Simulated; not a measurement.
# BH3 (triplet): the correlation ladder at distance B1–H3 = 1.624 Å, cc-pVDZ, part 2 of 2

Gaussian basis; cc-pVDZ, core rule «outside noble gas», up to 1 orbitals frozen. Earlier steps stand in the parts before.

## Step 11: CASSCF and MRCISD+Q, 6 electrons in 7 orbitals

Contents of in.yaml:

```yaml
crystal:
  periodic: [false, false, false]
  atoms:
    - {symbol: B, position_ang: [-0.134353, 0.000010, 0.063802]}
    - {symbol: H, position_ang: [0.291957, 0.539089, -1.017137]}
    - {symbol: H, position_ang: [0.857221, -0.000067, 1.349943]}
    - {symbol: H, position_ang: [0.291874, -0.539132, -1.017138]}
basis:
  gaussian: {orbitals: cc-pVDZ}
magnetization: {spin_polarized: false, initial_magnetization: 2}
correlation: {method: fic_mrcisd_q, electrons: outside_noble_gas, active_space: {window: {electrons: 6, orbitals: 7}, shells: [{species: B, l: s, shell: 2}, {species: B, l: p, shell: 2}, {species: H, l: s, shell: 1}]}}
```

Run with:

```
dft run in.yaml --threads 1 --pin off --events-out ev --progress --plain --max-ram 2393MiB
```

What it wrote:

```text
Functional definition: HF
  name "HF"
  cite "Fock, Z. Phys. 61, 126 (1930) doi:10.1007/BF01340294"
  parent pbe
  exchange = exact_x
  correlation = 0
529 factors; integrals over basis functions are off by at most 1.6e-7 eV
mean field evaluation 1: about -712.1569 eV, gradient 9.9e0 eV
mean field evaluation 2: about -712.1576 eV, gradient 9.9e0 eV
mean field evaluation 4: about -713.2004 eV, gradient 7.6e-1 eV
mean field evaluation 8: about -713.2108 eV, gradient 5.4e-4 eV
mean field -713.21080648 eV, -26.2100137064 hartree, gradient 1.5e-6 eV, S^2 2.000000; 0 other end points of the search recorded, 0 dependent functions left out
reference -713.21080648 eV, -26.2100137064 hartree; 5, 3 occupied and 24, 26 virtual orbitals, 529 factors
state -714.67951282 eV, -26.2639876689 hartree
contracted CI cycle   1: correlation 0.00000000 eV, 0.0000000000 hartree, residual 1.00e1 eV
contracted CI cycle   2: correlation -1.60636015 eV, -0.0590326465 hartree, residual 2.03e0 eV
contracted CI cycle   3: correlation -1.66904015 eV, -0.0613360942 hartree, residual 3.99e-1 eV
contracted CI cycle   4: correlation -1.67165147 eV, -0.0614320584 hartree, residual 9.15e-2 eV
contracted CI cycle   5: correlation -1.67178136 eV, -0.0614368318 hartree, residual 2.14e-2 eV
contracted CI cycle   6: correlation -1.67178833 eV, -0.0614370878 hartree, residual 5.04e-3 eV
contracted CI cycle   7: correlation -1.67178871 eV, -0.0614371018 hartree, residual 1.22e-3 eV
state -714.67951282 eV, -26.2639876689 hartree; corrected -716.40651295 eV, -26.3274537531 hartree
Total energy: -716.40651295 eV, -26.3274537531 hartree
Checks for a lower state left out: starts, orbital_swaps
```

Wall time 0.99 s (1 thread of Arm Neoverse V2, shared host).

From the report: 600 determinants; active occupations 1.97, 1.94, 1.00, 1.00, 0.06, 0.02, 0.01.

## Step 12: CASSCF and NEVPT2, 6 electrons in 7 orbitals

Contents of in.yaml:

```yaml
crystal:
  periodic: [false, false, false]
  atoms:
    - {symbol: B, position_ang: [-0.134353, 0.000010, 0.063802]}
    - {symbol: H, position_ang: [0.291957, 0.539089, -1.017137]}
    - {symbol: H, position_ang: [0.857221, -0.000067, 1.349943]}
    - {symbol: H, position_ang: [0.291874, -0.539132, -1.017138]}
basis:
  gaussian: {orbitals: cc-pVDZ}
magnetization: {spin_polarized: false, initial_magnetization: 2}
correlation: {method: sc_nevpt2, electrons: outside_noble_gas, active_space: {window: {electrons: 6, orbitals: 7}, shells: [{species: B, l: s, shell: 2}, {species: B, l: p, shell: 2}, {species: H, l: s, shell: 1}]}}
```

Same command.

What it wrote:

```text
Functional definition: HF
  name "HF"
  cite "Fock, Z. Phys. 61, 126 (1930) doi:10.1007/BF01340294"
  parent pbe
  exchange = exact_x
  correlation = 0
529 factors; integrals over basis functions are off by at most 1.6e-7 eV
mean field evaluation 1: about -712.1569 eV, gradient 9.9e0 eV
mean field evaluation 2: about -712.1576 eV, gradient 9.9e0 eV
mean field evaluation 4: about -713.2004 eV, gradient 7.6e-1 eV
mean field evaluation 8: about -713.2108 eV, gradient 5.4e-4 eV
mean field -713.21080648 eV, -26.2100137064 hartree, gradient 1.5e-6 eV, S^2 2.000000; 0 other end points of the search recorded, 0 dependent functions left out
reference -713.21080648 eV, -26.2100137064 hartree; 5, 3 occupied and 24, 26 virtual orbitals, 529 factors
state -714.67951282 eV, -26.2639876689 hartree
state -714.67951282 eV, -26.2639876689 hartree; corrected -715.95056944 eV, -26.3106981383 hartree
Total energy: -715.95056944 eV, -26.3106981383 hartree
Checks for a lower state left out: starts, orbital_swaps
```

It took 0.63 s on 1 thread of Arm Neoverse V2, shared host.

From the report: 600 determinants; active occupations 1.97, 1.94, 1.00, 1.00, 0.06, 0.02, 0.01.

## Step 13: Full CI

in.yaml: that of step 12 with these lines changed.

```diff
@@ -10,2 +10,2 @@
 magnetization: {spin_polarized: false, initial_magnetization: 2}
-correlation: {method: sc_nevpt2, electrons: outside_noble_gas, active_space: {window: {electrons: 6, orbitals: 7}, shells: [{species: B, l: s, shell: 2}, {species: B, l: p, shell: 2}, {species: H, l: s, shell: 1}]}}
+correlation: {method: fci, electrons: outside_noble_gas}
```

Same command.

What it wrote:

```text
Functional definition: HF
  name "HF"
  cite "Fock, Z. Phys. 61, 126 (1930) doi:10.1007/BF01340294"
  parent pbe
  exchange = exact_x
  correlation = 0
529 factors; integrals over basis functions are off by at most 1.6e-7 eV
mean field evaluation 1: about -712.1569 eV, gradient 9.9e0 eV
mean field evaluation 2: about -712.1576 eV, gradient 9.9e0 eV
mean field evaluation 4: about -713.2004 eV, gradient 7.6e-1 eV
mean field evaluation 8: about -713.2108 eV, gradient 5.4e-4 eV
mean field -713.21080648 eV, -26.2100137064 hartree, gradient 1.5e-6 eV, S^2 2.000000; 0 other end points of the search recorded, 0 dependent functions left out
mean field evaluation 16: about -713.2613 eV, gradient 5.7e-1 eV
1 core orbitals not correlated: weight in the atoms' cores, before any rotation towards them, 1.000 or more for the frozen orbitals, at most 0.000 for the correlated occupied ones
reference -713.21080648 eV, -26.2100137064 hartree; 4, 2 occupied and 24, 26 virtual orbitals, 529 factors
state -716.41253323 eV, -26.3276749944 hartree
Total energy: -716.41253323 eV, -26.3276749944 hartree
```

It took 19 s on 1 thread of Arm Neoverse V2, shared host; peak memory 0.59 GiB.

From the report: 5,365,800 determinants, symmetry A''.

## Step 14: Natural occupations

Natural occupations of the FCI state about the gap (report; correlated orbitals 1 to 10): 1.957, 1.924, 0.989, 0.988, 0.053, 0.022, 0.018, 0.008, 0.006, 0.006. The count of effectively unpaired electrons, Σ n²(2 − n)², is 2.04; a single determinant of this spin has 2.

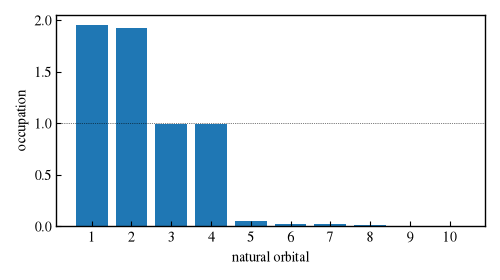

Natural occupations of the FCI state.

## Step 15: The ladder

The yardstick is full CI for this spin, exact in this basis with these frozen cores. Rows without a time come out of other runs: HF, MP2 and CCSD of CCSD(T), CCSDT of CCSDT(Q), CASSCF and MRCISD of the multireference runs.

Differences are taken before rounding.

```tsv
method	energy from the lowest RHF (meV)	from FCI (meV)	time
RHF	0.0	+3201.7	
UHF	-75.9	+3125.8	
RMP2	-2445.5	+756.2	
UMP2	-2439.4	+762.4	
CISD	-3025.4	+176.4	0.33 s
RCCSD	-3109.6	+92.1	
UCCSD	-3110.4	+91.3	
RCCSD(T)	-3180.2	+21.5	0.36 s
UCCSD(T)	-3180.1	+21.7	0.33 s
BCCD(T)	-3179.8	+22.0	0.42 s
RCCSDT	-3199.7	+2.0	
UCCSDT	-3200.0	+1.7	
RCCSDT(Q)	-3201.3	+0.4	2.4 s
UCCSDT(Q)	-3201.6	+0.1	2.3 s
CASSCF pair	-671.6	+2530.1	
NEVPT2 pair	-2568.4	+633.3	0.12 s
MRCISD pair	-3080.0	+121.7	
MRCISD+Q pair	-3200.2	+1.5	0.3 s
CASSCF valence	-1468.7	+1733.0	
NEVPT2 valence	-2739.8	+462.0	0.63 s
MRCISD valence	-3140.5	+61.2	
MRCISD+Q valence	-3195.7	+6.0	0.99 s
FCI	-3201.7	0	19 s
```

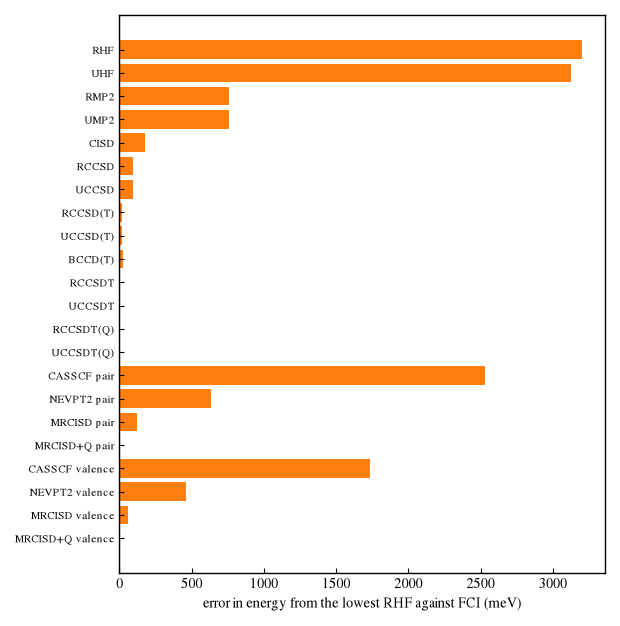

Deviations from FCI, method by method.

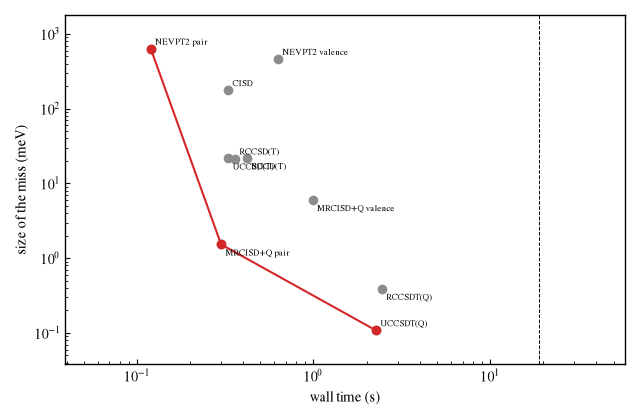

Accuracy for the time spent; red marks the levels that beat every quicker one drawn (of those quicker than the yardstick), and the dashed line is the time of FCI. Times are from a shared host. Runs this short are mostly start-up, so their order is noise.

## Step 16: Summary of results

The summary covers parts 1 to 2.

| quantity | value |
| --- | --- |
| FCI below the RHF energy | -3.2017 eV |
| RMP2 from FCI | +756.2 meV |
| UMP2 from FCI | +762.4 meV |
| RCCSD from FCI | +92.1 meV |
| RCCSD(T) from FCI | +21.5 meV |
| UCCSD(T) from FCI | +21.7 meV |
| RCCSDT(Q) from FCI | +0.4 meV |
| UCCSDT(Q) from FCI | +0.1 meV |
| NEVPT2 pair from FCI | +633.3 meV |
| MRCISD+Q pair from FCI | +1.5 meV |
| NEVPT2 valence from FCI | +462.0 meV |
| levels within 1 kcal/mol (43 meV) | RCCSD(T), UCCSD(T), BCCD(T), RCCSDT, UCCSDT, RCCSDT(Q), UCCSDT(Q), MRCISD+Q pair, MRCISD+Q valence |
| T1 diagnostic | 0.019 |
| effectively unpaired electrons | 2.04 |

In words: RCCSD(T) lands +21.5 meV from the yardstick (0.7 % of the correlation energy). One determinant dominates. Of the multireference levels listed MRCISD+Q pair comes nearest in total energy (+1.5 meV), which doesn't show that its space is the better one. These misses are within one basis, not against nature; the frozen cores of restricted and unrestricted runs differ, which can shift their rows.
